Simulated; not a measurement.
**Single-point calculation, with input and output: La2CuSi3**

- system: La2CuSi3 (6 atoms in the cell)
- method: DFT, r2SCAN, plane waves, PAW, no spin polarisation

The structure derives from a Materials Project entry. Figures and captions count atoms from 1; the log counts them from 0 in places.

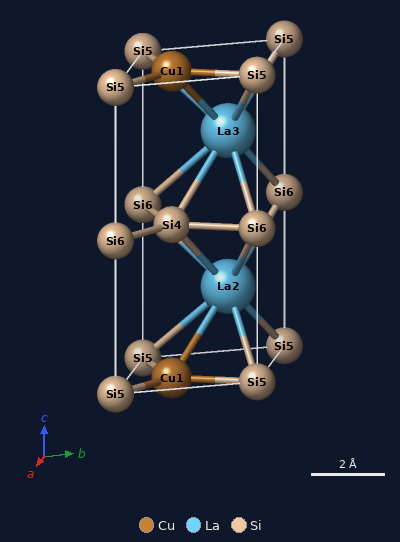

Figure 1. The structure as given in the input (ball-and-stick view of the cell of the calculation, seen slightly off an axis; atoms are numbered from 1 in the order of the input). Near neighbours in the crystal (not all of them lie inside the picture): Cu has 6 La at 3.21 Å and 3 Si at 2.38 Å; La has 3 Cu at 3.21 Å and 9 Si at 3.21 to 3.25 Å; Si has 6 La at 3.25 Å and 3 Si at 2.38 Å; Si has 3 Cu at 2.38 Å and 6 La at 3.21 Å.

### Input
```yaml
crystal:
  lattice:
    - [4.130343043491, -2.88675578568e-11, 0.0]
    - [-2.065171521721, 3.576982002022, 0.0]
    - [0.0, 0.0, 8.6984353942]
  atoms:
    - { symbol: Cu, position: [0.6666666666667, 0.3333333333333, 0.0] }
    - { symbol: La, position: [0.3333333333333, 0.6666666666667, 0.24623919] }
    - { symbol: La, position: [0.3333333333333, 0.6666666666667, 0.75376081] }
    - { symbol: Si, position: [0.6666666666667, 0.3333333333333, 0.5] }
    - { symbol: Si, position: [0.0, 0.0, 0.0] }
    - { symbol: Si, position: [0.0, 0.0, 0.5] }
basis:
  ecutwfc: 500
  ecutrho_ratio: 4
kpoints:
  mp_grid: { grid: [8, 8, 4] }
hamiltonian:
  xc: r2scan
scf:
  occupations: { method: gaussian, width: 0.05 }
  mixing: { algorithm: msr1, beta: 0.3 }
  lower_state_search: "off"
output:
  forces: true
  stress: true
```

Machine: 4 threads of Intel Xeon (Sapphire Rapids), 64 GiB of memory available, shared host.

Command:
```bash
dft run input.yaml --threads 4 --pin off --max-ram 8192MiB --backend cpu --events-out ev --progress --plain --runs-dir out
```

### Output
```
Engine: dft, x86_64-unknown-linux-gnu
Pseudopotentials: kind: paw
Pseudopotential: Cu, paw, valence charge 19, recommended cutoff 500 eV (meta_gga), Cu.paw
Pseudopotential: La, paw, valence charge 11, recommended cutoff 500 eV (meta_gga), La.paw
Pseudopotential: Si, paw, valence charge 4, recommended cutoff 500 eV (meta_gga), Si.paw
Functional definition: r2SCAN
  parameter k0 = 0.174
  parameter k1 = 0.065
  parameter a1 = 4.9479
  exchange = r2scan_x(k0 = k0, k1 = k1, a1 = a1)
  correlation = r2scan_c
Crystal: 6 atoms, lattice volume = 128.512 Å³
Basis set: ecut = 500 eV, 3289 PW (Γ), exchange–correlation on 128×128×256 points (64 copies of the dense FFT grid, shifted against one another)
Bands: 33, of which v1, the nominal top of the filled ones, is band 27 counted from 1 (26 counted from 0)
Symmetry: 12 space group operations
Space group: P-6m2 (ITA 187), of the structure as read, at distance tolerance 5.0e-5 Å
k-points: 30 of 256 (time reversal used)
Non-local potential: Cu, projectors of the file, l = 0: 3, l = 1: 2, l = 2: 3, l = 3: 1
Non-local potential: La, projectors of the file, l = 0: 3, l = 1: 2, l = 2: 2, l = 3: 3
Non-local potential: Si, projectors of the file, l = 0: 2, l = 1: 2, l = 2: 2
PAW form: soft (Blöchl's): semilocal exchange-correlation on the pseudo side does not see the compensation charge
PAW frozen core: Cu, regenerated for the run's functional (the file was generated under x = pbe(κ = 0.804, μ = 0.2195149727645171), c = pbe(β = 0.06672455060314922))
PAW frozen core: La, regenerated for the run's functional (the file was generated under x = pbe(κ = 0.804, μ = 0.2195149727645171), c = pbe(β = 0.06672455060314922))
PAW frozen core: Si, regenerated for the run's functional (the file was generated under x = pbe(κ = 0.804, μ = 0.2195149727645171), c = pbe(β = 0.06672455060314922))
PAW one-centre angular grid: Cu, 590 points (default); XC on 160 Gauss nodes
PAW one-centre angular grid: La, 974 points (default); XC on 160 Gauss nodes
PAW one-centre angular grid: Si, 302 points (default); XC on 160 Gauss nodes
Initial density: superposition of atomic densities (neutral atoms: chi_scale 0, normalization atom), corrected by the library's trained network
Initial wavefunctions: pseudopotential atomic-orbital guess
Functional: x = r2scan, c = r2scan; τ floored in thin density (d = 2e-4 eV/Å³)
SCF iter   1: F=-21081.187752 eV  HF=-21082.070199 eV  |F-HF|=8.82e-1  |Δ(HF+E_count)|=         —  Δρ=2.21e-2  dr2=1.08e0  dr2_τ=2.27e-2  ethr=1.77e-3  ⟨swp⟩=6.8  Hψ=4838  notcnv=0
preconditioner: auto → Kerker (q_TF=auto, 2.354 Å⁻¹)  [metal: Δε(μ)=0.039 eV  Ē_g=9.712 eV  σ=0.050 eV  W_gap=0.40  n_scr=36 (ndim 8)  ℏωp=21.0 eV  f_vac=0.000  D(μ)=3.30/eV (n_scr^D=22)]
SCF iter   2: F=-21081.912641 eV  HF=-21082.143808 eV  |F-HF|=2.31e-1  |Δ(HF+E_count)|=   7.36e-2  Δρ=6.79e-3  dr2=2.40e-1  dr2_τ=1.65e-3  ethr=1.77e-3  ⟨swp⟩=2.9  Hψ=1879  notcnv=0  defer=59
SCF iter   3: F=-21081.948373 eV  HF=-21082.122296 eV  |F-HF|=1.74e-1  |Δ(HF+E_count)|=   2.15e-2  Δρ=5.81e-3  dr2=1.96e-1  dr2_τ=3.72e-4  ethr=4.53e-4  ⟨swp⟩=2.8  Hψ=1565  notcnv=0  defer=59
SCF iter   4: F=-21082.088076 eV  HF=-21082.098170 eV  |F-HF|=1.01e-2  |Δ(HF+E_count)|=   2.41e-2  Δρ=2.92e-3  dr2=1.65e-2  dr2_τ=1.08e-4  ethr=3.71e-4  ⟨swp⟩=3.8  Hψ=1535  notcnv=0  defer=29
automatic band count: iteration 4 solves 32 bands in place of 33: the levels show a gap, and the empty bands left out lie too high to hold charge; the band table lists the bands solved (type scf.n_extra_bands for more)
SCF iter   5: F=-21082.096227 eV  HF=-21082.098021 eV  |F-HF|=1.79e-3  |Δ(HF+E_count)|=   1.49e-4  Δρ=1.24e-3  dr2=3.37e-3  dr2_τ=3.43e-5  ethr=3.12e-5  ⟨swp⟩=12.6  Hψ=4444  notcnv=0  defer=51
automatic band count: iteration 5 solves 33 bands in place of 32: the levels no longer show a gap clear of their residuals, so the SCF keeps every band
SCF iter   6: F=-21082.097969 eV  HF=-21082.097931 eV  |F-HF|=3.84e-5  |Δ(HF+E_count)|=   8.99e-5  Δρ=2.33e-4  dr2=1.10e-4  dr2_τ=2.04e-6  ethr=6.36e-6  ⟨swp⟩=2.1  Hψ=1830  notcnv=0  defer=52
SCF iter   7: F=-21082.097901 eV  HF=-21082.098015 eV  |F-HF|=1.14e-4  |Δ(HF+E_count)|=   8.41e-5  Δρ=3.54e-4  dr2=1.56e-4  dr2_τ=6.63e-7  ethr=2.08e-7  ⟨swp⟩=2.0  Hψ=1796  notcnv=0  defer=52
SCF iter   8: F=-21082.098006 eV  HF=-21082.098010 eV  |F-HF|=4.04e-6  |Δ(HF+E_count)|=   5.00e-6  Δρ=1.12e-4  dr2=1.19e-5  dr2_τ=4.65e-8  ethr=2.08e-7  ⟨swp⟩=2.0  Hψ=1442  notcnv=0  defer=52
SCF iter   9: F=-21082.098004 eV  HF=-21082.098004 eV  |F-HF|=8.60e-8  |Δ(HF+E_count)|=   5.77e-6  Δρ=2.41e-5  dr2=6.58e-7  dr2_τ=4.24e-9  ethr=2.24e-8  ⟨swp⟩=2.0  Hψ=1203  notcnv=0  defer=52
SCF iter  10: F=-21082.098005 eV  HF=-21082.098005 eV  |F-HF|=9.85e-9  |Δ(HF+E_count)|=   2.48e-7  Δρ=5.27e-6  dr2=3.45e-8  dr2_τ=3.92e-10  ethr=1.89e-10  ⟨swp⟩=3.1  Hψ=4206  notcnv=0
SCF 1 converged in 10 iterations: F = -21082.098005 eV  dr2 = 3.45e-8
  greatest PAW one-centre occupation: 1.000 electrons in one spin orbital (limit 2), on the Cu atom at site 0 (counted from 0), in its partial waves of l = 0
```

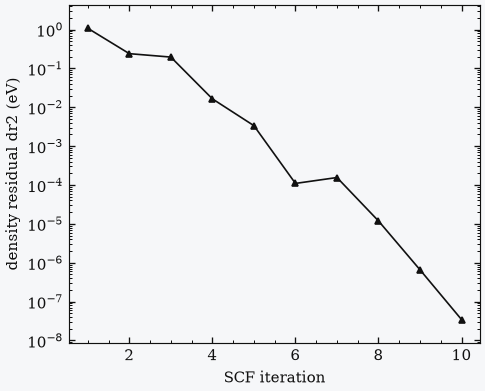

Figure 2. Convergence of the self-consistent field: density residual dr2 against the SCF iteration. The residual falls almost steadily, with no more than small rises.

```
SCF converged after 10 iterations
Free energy (F): -21082.098005 eV
Harris-Foulkes:  -21082.098005 eV  (|F-HF|=9.85e-9)
Internal energy: -21082.096856 eV  (E = F + TS)
E sigma→0 (E₀):  -21082.097430 eV
Entropy (-TS):   -0.001149 eV (-0.192 meV/atom)
Fermi energy:    11.017051 eV
--- Per-component energies (eV) ---
  E_band       = -525.430656
  E_kinetic    = 807.020296
  E_local      = -7466.447894  (includes V_loc(G=0)·N_el)
  E_nonlocal   = 651.949622
  E_hartree    = 3332.873957
  E_xc         = -505.111265
  E_vxc        = -598.183188  (∫ρ·V_xc dr)
  E_paw        = -14107.621807  (= ΣΔE_a)
  E_vpaw       = -616.775005  (= ΣTr[D̂ρ^β])
  E_aug_tail   = 0.000151  (compensation charges beyond the density's cutoff)
  E_vtau       = 31.272738  (kinetic-family band-sum trace: ∫τ·v_τ [+ j·A + Jᵃ·Aᵃ] dr)
  E_ewald      = -3794.366532
  E_core_change = -0.393382  (= ΣΔE_core)
  E_smearing   = -0.001149  (= −TS)
  E_closure    = 0.000000  (closes the sum)
  Σ components = -21082.098005   (vs F -21082.098005, Δ=0.00e0)
--- Forces (eV/Å), atoms counted from 1 ---
  atom   1  Cu     0.00000000    -0.00000000     0.00000000
  atom   2  La    -0.00000000     0.00000000     0.03175267
  atom   3  La    -0.00000000     0.00000000    -0.03175267
  atom   4  Si    -0.00000000     0.00000000    -0.00000000
  atom   5  Si    -0.00000000     0.00000000    -0.00000000
  atom   6  Si     0.00000000    -0.00000000     0.00000000
  max |Σ_I F_I| component: 2.19e-16 eV/Å
--- Stress (GPa, compression-positive) ---
       -0.009074       0.000000       0.000000
        0.000000      -0.009074       0.000000
        0.000000       0.000000       0.621615
  P = ⅓ Tr σ = 0.2012 GPa (2.012 kbar)
```

### Results in brief

- outcome: converged
- space group (tolerance 0.01 Å): P-6m2 (187)
- electrons treated: 53
- free energy: −21082.0980 eV
- Fermi energy: 11.017 eV
- pressure: 0.20 GPa
- largest force (length of the vector): 0.032 eV/Å
- wall time: 6.5 s (CPU time 24 s)
- peak memory: 0.83 GiB

### Remarks

Settings chosen away from the usual ones: scf.mixing.algorithm = "msr1", scf.mixing.beta = 0.3, scf.lower_state_search = "off".
